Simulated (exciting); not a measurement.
# Hf L₃-edge absorption of HfS2, all-electron BSE, part 3 of 3

Aim: the Hf L₃ absorption edge of HfS2 with the electron–hole interaction treated explicitly, and what each term of the kernel does.

exciting sodium; X-ray absorption, core-level Bethe-Salpeter equation, exchange and statically screened direct term, Tamm-Dancoff, all-electron LAPW+lo LDA.

So far. Step 5 (Independent particles): Maxima (height): 3.1 eV (0.86). Against the singlet run the r.m.s. difference is 43 %. Moving the earlier curve by +2.9 eV leaves 14 %. The highest maximum lies at 3.1 eV (0.86), against 0.4 eV (1.00). Step 6 (Exchange alone): Maxima (height): 3.1 eV (0.86). The spectrum is that of the independent-particle run within 1 %.

### Step 8. A changed run

In this try the input is made faulty on purpose, to show what that does.

Input file input.xml:

```
<input>
  <title>HfS2</title>
  <structure speciespath="." autormt="false" epslat="1.0e-5">
    <crystal>
      <basevect>6.8779684845 0.0000000000 0.0000000000</basevect>
      <basevect>-3.4389842423 5.9564954340 0.0000000000</basevect>
      <basevect>0.0000000000 0.0000000000 11.4433545968</basevect>
    </crystal>
    <species speciesfile="Hf.xml" rmt="2.300">
      <atom coord="0.0000000000 0.0000000000 0.0000000000"/>
    </species>
    <species speciesfile="S.xml" rmt="2.300">
      <atom coord="0.3333333333 0.6666666667 0.2360479500"/>
      <atom coord="0.6666666667 0.3333333333 0.7639520500"/>
    </species>
  </structure>
  <groundstate do="skip" xctype="LDA_PW" ngridk="5 5 2" rgkmax="7" gmaxvr="14" nempty="8" swidth="0.001" maxscl="100" epsengy="1e-5"/>
  <xs xstype="BSE" ngridk="3 3 1" ngridq="3 3 1" vkloff="0 0 0" rgkmax="7" nempty="34" gqmax="3" lmaxapwwf="5" lmaxemat="3" broad="0.08820" tevout="true">
    <energywindow intv="346.607 348.224" points="439"/>
    <screening screentype="full" nempty="56"/>
    <BSE xas="true" xasspecies="1" xasatom="1" xasedge="L3" bsetype="singlet" nstlxas="1 30"/>
    <qpointset>
      <qpoint>0 0 0</qpoint>
    </qpointset>
    <plan>
      <doonly task="xsgeneigvec"/>
      <doonly task="writepmatxs"/>
      <doonly task="scrgeneigvec"/>
      <doonly task="scrwritepmat"/>
      <doonly task="screen"/>
      <doonly task="scrcoulint"/>
    </plan>
  </xs>
</input>
```

Input file input.xml for the exchange start (cutoff and plan only):

```
  gqmax="2"
  <plan>
    <doonly task="exccoulint"/>
  </plan>
```

On the command line:

```
> OMP_NUM_THREADS=1 mpirun -n 2 exciting
> OMP_NUM_THREADS=1 mpirun -n 2 exciting
```

Numbers of over 12 decimals in the logs are rounded to 6 here.

The program printed:

```text
| EXCITING SODIUM started for task xsgeneigvec ( 301)                          =
One-shot GS runs for BSE calculations
One-shot GS runs for k+qmt/2 grids
Info(xsgeneigvec): Generating eigenvectors for Q-point      1
Info(xsgeneigvec): Generation of eigenvectors finished
| EXCITING SODIUM started for task writepmatxs ( 320)                          =
Info(writepmatxs): Momentum matrix elements finished
| EXCITING SODIUM started for task scrgeneigvec ( 401)                         =
One-shot GS runs for BSE calculations
One-shot GS runs for k+qmt/2 grids
Info(xsgeneigvec): Generating eigenvectors for Q-point      1
Using screening GS parameters.
Info(xsgeneigvec): Generation of eigenvectors finished
| EXCITING SODIUM started for task scrwritepmat ( 420)                         =
Info(writepmatxs): Momentum matrix elements finished
Info(scrwritepmat): Momentum matrix elements for screening finished
| EXCITING SODIUM started for task screen ( 430)                               =
Info(screenlauncher): Calculating screening for unshifted q-grid.
Info(screenlauncher): Number of q points:       3
Info(screenlauncher): lowest (partially)  unoccupied state:     20
Info(screenlauncher): highest (partially) occupied state  :     19
Info(screenlauncher): number of occupied states considered:   19
Info(screenlauncher): number of unoccupied states considered:   57
Info(screenlauncher): Starting loop over q-points
Info(screenlauncher): Screening for unshifted q-grid finished
Info(screenlauncher): Screening finished
| EXCITING SODIUM started for task scrcoulint ( 440)                           =
Info(scrcoulintlauncher): Setting up screened Coulomb interaction matrix W.
Info(scrcoulintlauncher): Using momentum transfer vectors from list :   1 to  1
Info(scrcoulintlauncher): Calculating screened Coulomb interaction matrix W
Info(scrcoulintlauncher): Momentum transfer list index: iqmt=  1
Info(scrcoulintlauncher): Momentum transfer: vqmtl=   0.000   0.000   0.000
Info(scrcoulintlauncher): Calculating RR block of W
Info(scrcoulint): Inspecting occupations...
Info(setranges_modxs): Number of non-reduced k-points:        9
Info(setranges_modxs): Number of states considered:       54
Info(setranges_modxs): Number of (partially) occupied states:       46
Info(setranges_modxs): Highest (partially) occupied states:       19
Info(setranges_modxs): Number of (partially) unoccupied states:       35
Info(setranges_modxs): Lowest (partially) unoccupied states:       20
Info(scrcoulint): Selecting transitions...
Info(select_transitions): Inspecting transitions in the  band interval:
  lowest occupied state:   7
  highest occupied state:  10
  lowest unoccupied state:  20
  highest unoccupied state:  49
  Opening gap with a scissor of:      0.000/H      0.000/eV
Info(select_transitions): Number of participating transitions:    1080
Info(scrcoulint): Size of file SCCLI will be about     0.009656 GB
Info(scrcoulint): Using q-grid
Info(scrcoulint): Number of reduced q-points:      3
Info(scrcoulint): Number of non-reduced q-points:      9
Info(scrcoulint): Calculating W(G1,G2,qr) fourier coefficients
Info(scrcoulint): Calculating W matrix elements
Info(scrcoulintlauncher): Screened coulomb interaction finished for iqmt=   1
| EXCITING SODIUM started for task exccoulint ( 441)                           =
Info(exccoulintlauncher): Setting up exchange interaction matrix V.
Info(exccoulintlauncher): Using momentum transfer vectors from list :   1 to  1
Info(exccoulintlauncher):Calculating exchange interaction matrix V
Info(exccoulintlauncher): Momentum transfer list index: iqmt=  1
Info(exccoulintlauncher): Momentum transfer: vqmtl=   0.000   0.000   0.000
Info(exccoulintlauncher): Calculating RR block of V
Info(exccoulint): Inspecting occupations...
Info(setranges_modxs): Number of non-reduced k-points:        9
Info(setranges_modxs): Number of states considered:       54
Info(setranges_modxs): Number of (partially) occupied states:       46
Info(setranges_modxs): Highest (partially) occupied states:       19
Info(setranges_modxs): Number of (partially) unoccupied states:       35
Info(setranges_modxs): Lowest (partially) unoccupied states:       20
Info(exccoulint): Selecting transitions...
Info(select_transitions): Inspecting transitions in the  band interval:
  lowest occupied state:   7
  highest occupied state:  10
  lowest unoccupied state:  20
  highest unoccupied state:  49
  Opening gap with a scissor of:      0.000/H      0.000/eV
Info(select_transitions): Number of participating transitions:    1080
Info(exccoulint): Size of file EXCLI will be about     0.009656 GB
```

Elapsed: 5.1 min, on 2 MPI ranks of Intel Xeon Platinum 8488C (Sapphire Rapids), shared host.

The run was cut off at its time limit.

What this input changed: k mesh from 5×5×2 to 3×3×1 and mesh offset from shifted to 0 0 0.

### Step 9. The levels of theory side by side

```csv
level,curve passes 0.15 (eV),highest maximum (eV),its height
IP,-3.7,3.1,0.86
RPA,-3.7,3.1,0.86
singlet,-6.6,0.4,1.00
```

```csv
E (eV),IP,RPA,singlet
-12.0,0.04,0.04,0.05
-11.0,0.04,0.04,0.06
-10.0,0.05,0.05,0.07
-9.0,0.05,0.05,0.09
-8.0,0.06,0.06,0.11
-7.0,0.07,0.07,0.14
-6.0,0.09,0.09,0.18
-5.0,0.11,0.11,0.24
-4.0,0.14,0.14,0.34
-3.0,0.19,0.19,0.49
-2.0,0.26,0.26,0.71
-1.0,0.36,0.36,0.91
0.0,0.51,0.51,1.00
1.0,0.67,0.67,0.99
2.0,0.81,0.81,0.93
3.0,0.86,0.86,0.79
4.0,0.84,0.84,0.63
5.0,0.77,0.77,0.51
6.0,0.67,0.67,0.43
7.0,0.58,0.58,0.39
8.0,0.51,0.51,0.38
9.0,0.49,0.49,0.38
10.0,0.48,0.48,0.37
11.0,0.48,0.48,0.35
12.0,0.45,0.45,0.32
13.0,0.42,0.42,0.29
14.0,0.38,0.38,0.27
15.0,0.36,0.36,0.26
16.0,0.35,0.35,0.25
17.0,0.34,0.34,0.24
18.0,0.32,0.32,0.23
19.0,0.31,0.31,0.22
20.0,0.30,0.30,0.21
21.0,0.29,0.29,0.20
```

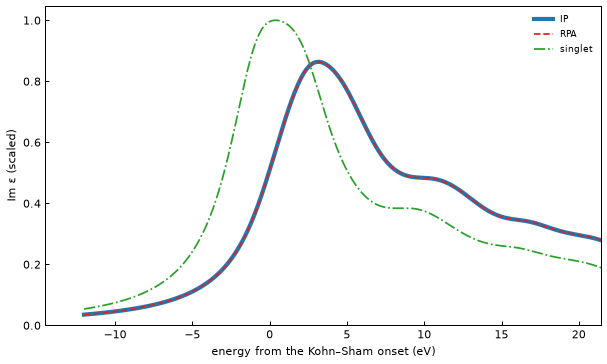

The spectrum at each level.

### Step 10. What came out

```
absorber and edge   : Hf L₃, atom 1
surroundings        : 6 S at 2.54 Å (octahedral, site symmetry -3m)
first bright state  : -0.98 eV from the Kohn–Sham onset, on this mesh
highest maximum     : 0.4 eV
cost of the BSE run : 36 min on 2 MPI ranks of Intel Xeon Platinum 8488C (Sapphire Rapids), shared host; the last task ran on as many threads
```

What this shows: Is a core exciton bound? Yes on this mesh: the first bright state (over 5 % of the brightest) lies at -0.98 eV from the Kohn–Sham onset. Exchange alone changes the independent-particle spectrum by 0.0 % r.m.s. A mesh of 50 points doesn't converge binding energies, and fine structure above the first lines is partly noise of the mesh. The kernel cutoff is low for a compact core orbital, so the effect of exchange is a lower bound. The zero comes from the unshifted 5×5×2 ground-state mesh; it is exact only where the band minimum lies on that mesh. The conduction states carry no spin here, so the exchange coupling to the spinor core hole is only partly held. This core level is treated alone, with no coupling to its spin–orbit partner. The Kohn–Sham onset, 9444 eV, is no photon energy (tabulated edge of the element: 9561 eV): the scale needs a rigid shift. Bands and screening come from semilocal DFT, whose small gap overscreens. Vibrations and energy-dependent lifetimes are left out. The structure is a Materials Project entry, computed there, and may be a hypothetical form.

[Banner, clock and machine lines of the logs are left out without a mark of their own.]

[Logs are printed without paths, hosts, clocks, repeated set-up lines and the standing remarks that a program may print on its own settings, such as how far it seeks lower states.]

[Hosts, paths, dates, database ids (printed as entryN), source tags and the programs' standing remarks are cut or masked in the printed files.]
